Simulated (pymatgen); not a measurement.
# Site occupancy in a powder pattern: Te for Se in TiSe

TiSe in the hexagonal space group P6₃/mmc; a = 3.559 Å and c = 6.220 Å. Kinematic patterns for X-rays of 1.39222 Å, with 20 %, 30 % and 50 % of the Se atoms replaced at random by Te. Each pattern is scaled to its strongest line.

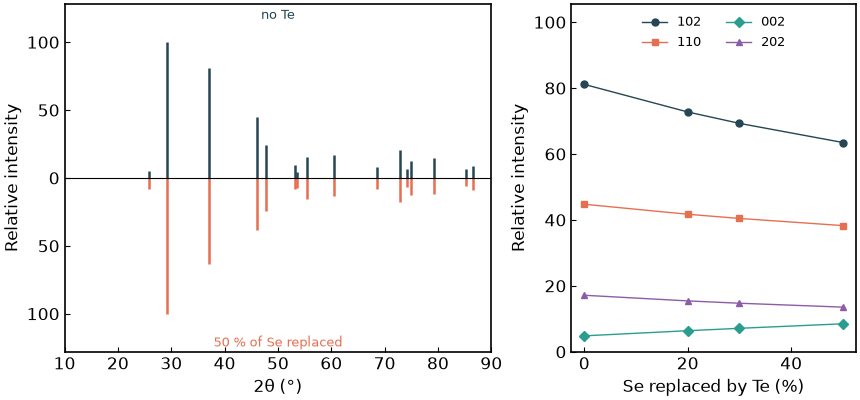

(102) at 37.08° changes most, from 81 % of the strongest line to 63 %. Te has 52 electrons, Se 34, so the site scatters X-rays more strongly, and lines in which it adds to or cancels the other atoms grow or fade. The cell was kept fixed, so the lines stay where they are; in a real solid solution the lattice constants would change too and shift them.

Unless a measurement is named, the values are calculated.

What the underlying runs cost (pymatgen, X-ray powder pattern, TiSe): 4 runs, 1.7 to 2.3 s each, on 1 thread of AMD EPYC 9R14 (Zen 4), shared host.
